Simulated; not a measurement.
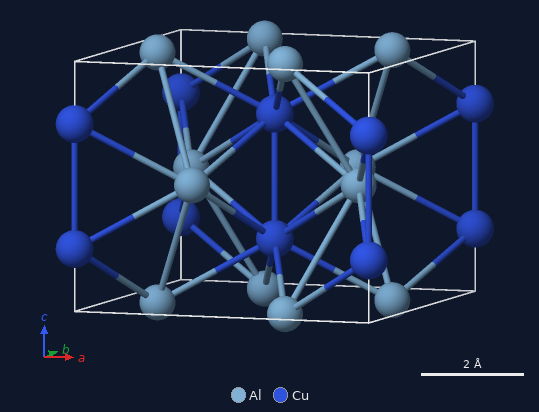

Ball-and-stick representation of a periodic structure, projected slightly off an axis. The lines enclose the conventional unit cell; boundary atoms appear with their images.

**Count the atoms and give the formula.**

Al2Cu. The cell holds 8 Al, 4 Cu, counting shared atoms by their share.

**What lattice type does the structure have?**

Body-centred tetragonal.

**Which of the 230 space groups is it?**

I4/mcm (No. 140), with Al on 8h and Cu on 4a.

The initial geometry was a structure as deposited in the Crystallography Open Database. The cell was then strained or its atoms displaced on purpose. The atoms were relaxed in a fixed cell with the program, DFT, PBE, plane-wave PAW, scalar-relativistic, frozen cores.

The run behind this (6 atoms in its input) took 1.7 min on one thread of Intel Xeon at 2.5 GHz (Skylake/Cascade Lake), with a peak memory of 0.72 GiB. The host was shared, and the program was a development build.
